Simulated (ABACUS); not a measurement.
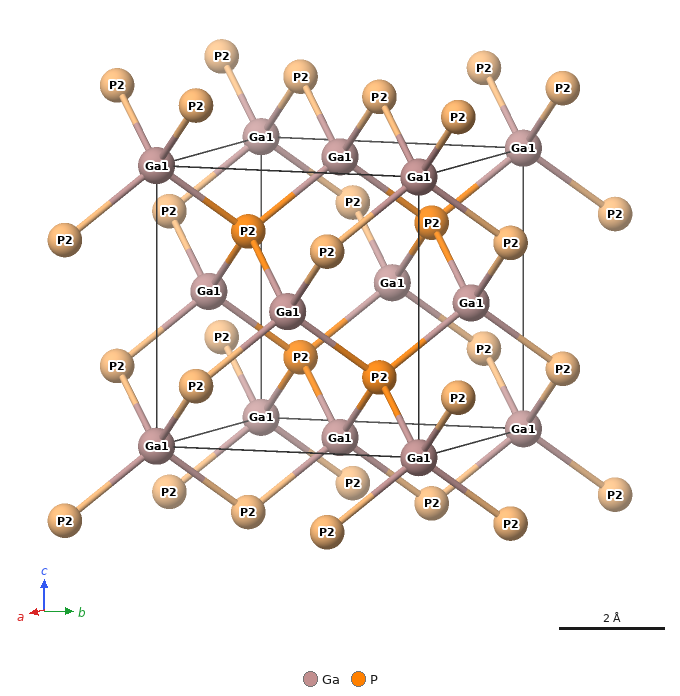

*The structure (ball-and-stick view of the cell 4 times as large as that of the calculation, set on its symmetry axes, seen slightly off an axis; neighbours outside the cell are drawn fainter; atoms are numbered from 1 in the order of the input).*

Near neighbours in the crystal (not all of them lie inside the picture): Ga has 4 P at 2.34 Å; P has 4 Ga at 2.34 Å.

# GaP: single-point calculation at one volume of an equation of state (part 1 of 2)

GaP (F-43m, 2 atoms in the cell), computed with Kohn-Sham DFT of a periodic cell, HCTH407, PseudoDojo NC SR 0.5 PBE stringent, no spin polarisation (ABACUS 3.10.1).

The structure derives from an entry of the Crystallography Open Database. It belongs to a series of runs on one base structure; here: volume scaled by 0.98.

The input:
```python
"""ABACUS run from a structure file: ASE reads it, the script writes STRU, KPT and INPUT."""
import re
import subprocess
from ase.io import read
from ase.units import Bohr

atoms = read("GaP.xyz")
atoms = atoms[(-atoms.numbers).argsort(kind="stable")]  # ABACUS lists atoms element by element
pseudo = {'Ga': 'Ga.upf', 'P': 'P.upf'}
orbital = {}
magmoms = None
kmesh = [6, 6, 6]
params = {
    'suffix': 'GaP',
    'calculation': 'scf',
    'basis_type': 'pw',
    'pseudo_dir': './',
    'symmetry': 1,
    'dft_functional': 'GGA_XC_HCTH_407',
    'ecutwfc': 114,
    'pseudo_rcut': 10,
    'nspin': 1,
    'nbands': 17,
    'ks_solver': 'dav',
    'smearing_method': 'fd',
    'smearing_sigma': 0.00367493,
    'scf_thr': 1e-08,
    'scf_nmax': 100,
    'mixing_type': 'broyden',
    'mixing_beta': 0.7,
    'cal_force': 1,
    'cal_stress': 1,
    'kpar': 4,
}

symbols = atoms.get_chemical_symbols()
elements = list(dict.fromkeys(symbols))
lines = ["ATOMIC_SPECIES"] + [f"{e} {atoms.get_masses()[symbols.index(e)]:.4f} {pseudo[e]}" for e in elements]
if orbital:
    lines += ["", "NUMERICAL_ORBITAL"] + [orbital[e] for e in elements]
lines += ["", "LATTICE_CONSTANT", f"{1 / Bohr:.10f}", "", "LATTICE_VECTORS"]
lines += [" ".join(f"{x:.10f}" for x in v) for v in atoms.cell]
lines += ["", "ATOMIC_POSITIONS", "Direct"]
for e in elements:
    lines += ["", e, "0.0", str(symbols.count(e))]
    for i, p in enumerate(atoms.get_scaled_positions(wrap=False)):
        if symbols[i] == e:
            mag = "" if magmoms is None else " mag " + " ".join(str(x) for x in (magmoms[i] if isinstance(magmoms[i], list) else [magmoms[i]]))
            lines.append(" ".join(f"{x:.10f}" for x in p) + " 1 1 1" + mag)
open("STRU", "w").write("\n".join(lines) + "\n")
open("KPT", "w").write("K_POINTS\n0\nGamma\n%d %d %d 0 0 0\n" % tuple(kmesh))
open("INPUT", "w").write("INPUT_PARAMETERS\n" + "".join(f"{k:<20s}{v}\n" for k, v in params.items()))

done = subprocess.run(['mpirun', '-np', '4', 'abacus'])
if done.returncode:
    raise SystemExit(done.returncode)
log = open("OUT.GaP/running_scf.log").read()
print("final energy (eV):", re.findall(r"FINAL_ETOT_IS (\S+)", log))
```

File GaP.xyz:
```
2
Lattice="0.0000000000 2.7069591804 2.7069591804 2.7069591804 0.0000000000 2.7069591804 2.7069591804 2.7069591804 0.0000000000" Properties=species:S:1:pos:R:3 pbc="T T T"
Ga     0.0000000000      0.0000000000      0.0000000000
P      4.0604387706      4.0604387706      4.0604387706
```

File INPUT:
```
INPUT_PARAMETERS
suffix              GaP
calculation         scf
basis_type          pw
pseudo_dir          ./
symmetry            1
dft_functional      GGA_XC_HCTH_407
ecutwfc             114
pseudo_rcut         10
nspin               1
nbands              17
ks_solver           dav
smearing_method     fd
smearing_sigma      0.00367493
scf_thr             1e-08
scf_nmax            100
mixing_type         broyden
mixing_beta         0.7
cal_force           1
cal_stress          1
kpar                4
```

File STRU:
```
ATOMIC_SPECIES
Ga 69.7230 Ga.upf
P 30.9738 P.upf

LATTICE_CONSTANT
1.8897261258

LATTICE_VECTORS
0.0000000000 2.7069591804 2.7069591804
2.7069591804 0.0000000000 2.7069591804
2.7069591804 2.7069591804 0.0000000000

ATOMIC_POSITIONS
Direct

Ga
0.0
1
0.0000000000 0.0000000000 -0.0000000000 1 1 1

P
0.0
1
0.7500000000 0.7500000000 0.7500000000 1 1 1
```

File KPT:
```
K_POINTS
0
Gamma
6 6 6 0 0 0
```

Machine: 4 threads of AMD EPYC (Zen 5), 16 GiB of memory available, shared host.

Launch command:
```bash
OMP_NUM_THREADS=1 python run_abacus.py > log
```

Log:
```
ABACUS v3.10.1

               Atomic-orbital Based Ab-initio Computation at UStc

 ------------------------------------------------------------------------------------

 READING GENERAL INFORMATION
                           global_out_dir = OUT.GaP/
                           global_in_card = INPUT
                               pseudo_dir = ./
                              orbital_dir =
                                    DSIZE = 4
                                    GSIZE = 1

 READING UNITCELL INFORMATION
                                    ntype = 2
                  lattice constant (Bohr) = 1.88973
              lattice constant (Angstrom) = 1

 READING ATOM TYPE 1
                               atom label = Ga
                      L=0, number of zeta = 1
                      L=1, number of zeta = 1
                      L=2, number of zeta = 1
             number of atom for this type = 1

 READING ATOM TYPE 2
                               atom label = P
                      L=0, number of zeta = 1
                      L=1, number of zeta = 1
                      L=2, number of zeta = 1
             number of atom for this type = 1

                        TOTAL ATOM NUMBER = 2
DIRECT COORDINATES
    atom                   x                   y                   z     mag                  vx                  vy                  vz
taud_Ga1            0.0000000000        0.0000000000        0.0000000000  0.0000        0.0000000000        0.0000000000        0.0000000000
taud_P1            0.7500000000        0.7500000000        0.7500000000  0.0000        0.0000000000        0.0000000000        0.0000000000

                          Volume (Bohr^3) = 267.714
                             Volume (A^3) = 39.6711

 Lattice vectors: (Cartesian coordinate: in unit of a_0)
                   +0            +2.70696            +2.70696
             +2.70696                  +0            +2.70696
             +2.70696            +2.70696                  +0
 Reciprocal vectors: (Cartesian coordinate: in unit of 2 pi/a_0)
            -0.184709           +0.184709           +0.184709
            +0.184709           -0.184709           +0.184709
            +0.184709           +0.184709           -0.184709
 The esolver type has been set to : ksdft_pw

                PAO radial cut off (Bohr) = 10

 Read in pseudopotential file is Ga.upf
                     pseudopotential type = NC
          exchange-correlation functional = PBE
                 nonlocal core correction = 1
                        valence electrons = 21
                                     lmax = 2
                           number of zeta = 5
                     number of projectors = 6
                           L of projector = 0
                           L of projector = 0
                           L of projector = 1
                           L of projector = 1
                           L of projector = 2
                           L of projector = 2
 XC functional updated to : GGA_XC_HCTH_407
          exchange-correlation functional = GGA_XC_HCTH_407
                PAO radial cut off (Bohr) = 10

 Read in pseudopotential file is P.upf
                     pseudopotential type = NC
          exchange-correlation functional = PBE
                 nonlocal core correction = 1
                        valence electrons = 5
                                     lmax = 2
                           number of zeta = 2
                     number of projectors = 6
                           L of projector = 0
                           L of projector = 0
                           L of projector = 1
                           L of projector = 1
                           L of projector = 2
                           L of projector = 2
 XC functional updated to : GGA_XC_HCTH_407
          exchange-correlation functional = GGA_XC_HCTH_407
     initial pseudo atomic orbital number = 17

 SETUP THE ELECTRONS NUMBER
            electron number of element Ga = 21
      total electron number of element Ga = 21
             electron number of element P = 5
       total electron number of element P = 5
            AUTOSET number of electrons:  = 26
                           occupied bands = 13
                                   NBANDS = 17
                                   NLOCAL = 18

%%%%%%%%%%%%%%%%%%%%%%%%%%%%%%%%%%%%%%%%%%%%%%%%%%%%%%%%%%%%%%%%%%%%%%%%%%%%%%%%%%%%%%%%%%%%%%%%%%%%%%%%%%
 Warning: the number of valence electrons in pseudopotential > 3 for Ga: [Ar] 3d10 4s2 4p1
 Pseudopotentials with additional electrons can yield (more) accurate outcomes, but may be less efficient.
 If you're confident that your chosen pseudopotential is appropriate, you can safely ignore this warning.
%%%%%%%%%%%%%%%%%%%%%%%%%%%%%%%%%%%%%%%%%%%%%%%%%%%%%%%%%%%%%%%%%%%%%%%%%%%%%%%%%%%%%%%%%%%%%%%%%%%%%%%%%%

 SETUP THE PLANE WAVE BASIS
 energy cutoff for charge/potential (unit:Ry) = 456
            fft grid for charge/potential = [ 50, 50, 50 ]
                        fft grid division = [ 1, 1, 1 ]
        big fft grid for charge/potential = [ 50, 50, 50 ]
                                     nbxx = 125000
                                     nrxx = 125000

 SETUP PLANE WAVES FOR CHARGE/POTENTIAL
                    number of plane waves = 44039
                         number of sticks = 1651

 PARALLEL PW FOR CHARGE/POTENTIAL
     PROC   COLUMNS(POT)             PW
        1           1651          44039
 --------------- sum -------------------
        1           1651          44039
                            number of |g| = 406
                                  max |g| = 41.2139
                                  min |g| = 0

----------- Double Check Mixing Parameters Begin ------------
mixing_type: broyden
mixing_beta: 0.7
mixing_gg0: 1
mixing_gg0_min: 0.1
mixing_ndim: 8
----------- Double Check Mixing Parameters End ------------

 LATTICE VECTORS: (CARTESIAN COORDINATE: IN UNIT OF A0)
                   +0            +2.70696            +2.70696
             +2.70696                  +0            +2.70696
             +2.70696            +2.70696                  +0
                       right hand lattice = 1
                                   NORM_A = 3.82822
                                   NORM_B = 3.82822
                                   NORM_C = 3.82822
                           ALPHA (DEGREE) = 60
                           BETA  (DEGREE) = 60
                           GAMMA (DEGREE) = 60

 The lattice vectors have been changed (STRU_SIMPLE.cif)

(for optimal symmetric configuration:)
                             BRAVAIS TYPE = 3
                     BRAVAIS LATTICE NAME = 03. Cubic F (face-centered)
                                    ibrav = 3
                                    IBRAV = 3
                                  BRAVAIS = FACE CENTERED CUBIC
                       LATTICE CONSTANT A = 5.41392
Original cell was already a primitive cell.
                        ROTATION MATRICES = 48
              PURE POINT GROUP OPERATIONS = 24
                   SPACE GROUP OPERATIONS = 24
                                       C2 = 3
                                       C3 = 8
                                       C4 = 0
                                       C6 = 0
                                       S1 = 6
                                       S3 = 0
                                       S4 = 6
                                       S6 = 0
                              POINT GROUP = T_d
                                       C2 = 3
                                       C3 = 8
                                       C4 = 0
                                       C6 = 0
                                       S1 = 6
                                       S3 = 0
                                       S4 = 6
                                       S6 = 0
               POINT GROUP IN SPACE GROUP = T_d

 SETUP K-POINTS
                                    nspin = 1
                   Input type of k points = Monkhorst-Pack(Gamma)
                                   nkstot = 216
                       right hand lattice = 1
(for reciprocal lattice: )
                             BRAVAIS TYPE = 2
                     BRAVAIS LATTICE NAME = 02. Cubic I (body-centered)
                                    ibrav = 2
                       right hand lattice = 1
(for k-lattice: )
                             BRAVAIS TYPE = 2
                     BRAVAIS LATTICE NAME = 02. Cubic I (body-centered)
                                    ibrav = 2
                       right hand lattice = 1
                        ROTATION MATRICES = 48
                               nkstot_ibz = 16
K-POINTS REDUCTION ACCORDING TO SYMMETRY
     IBZ    DIRECT_X    DIRECT_Y    DIRECT_Z  WEIGHT  ibz2bz
       1  0.00000000  0.00000000  0.00000000  0.0046       0
       2  0.16666667  0.16666667  0.16666667  0.0370       1
       3  0.33333333  0.33333333  0.33333333  0.0370       2
       4  0.50000000  0.50000000  0.50000000  0.0185       3
       5  0.16666667  0.16666667  0.00000000  0.0278       7
       6  0.33333333  0.33333333  0.16666667  0.1111       8
       7  0.50000000  0.50000000  0.33333333  0.1111       9
       8  0.50000000  0.33333333  0.33333333  0.1111      10
       9  0.33333333  0.16666667  0.16666667  0.0556      11
      10  0.33333333  0.33333333  0.00000000  0.0278      14
      11  0.50000000  0.50000000  0.16666667  0.1111      15
      12 -0.33333333  0.33333333  0.33333333  0.0556      16
      13  0.50000000  0.50000000  0.00000000  0.0139      21
      14  0.50000000  0.33333333  0.16666667  0.1111      51
      15  0.50000000  0.33333333 -0.33333333  0.1111      52
      16  0.50000000  0.33333333 -0.16666667  0.0556      58

                               nkstot now = 16
[... K-POINTS DIRECT COORDINATES: 16 rows ...]

           k-point number in this process = 4
       minimum distributed K point number = 4
[... stars of the k points ...]

[... K-POINTS CARTESIAN COORDINATES: 4 rows ...]

[... K-POINTS DIRECT COORDINATES: 4 rows ...]

 SETUP PLANE WAVES FOR WAVE FUNCTIONS
     energy cutoff for wavefunc (unit:Ry) = 114
              fft grid for wave functions = [ 50, 50, 50 ]
                    number of plane waves = 6375
                         number of sticks = 451

 PARALLEL PW FOR WAVE FUNCTIONS
     PROC   COLUMNS(POT)             PW
        1            451           6375
 --------------- sum -------------------
        1            451           6375
```
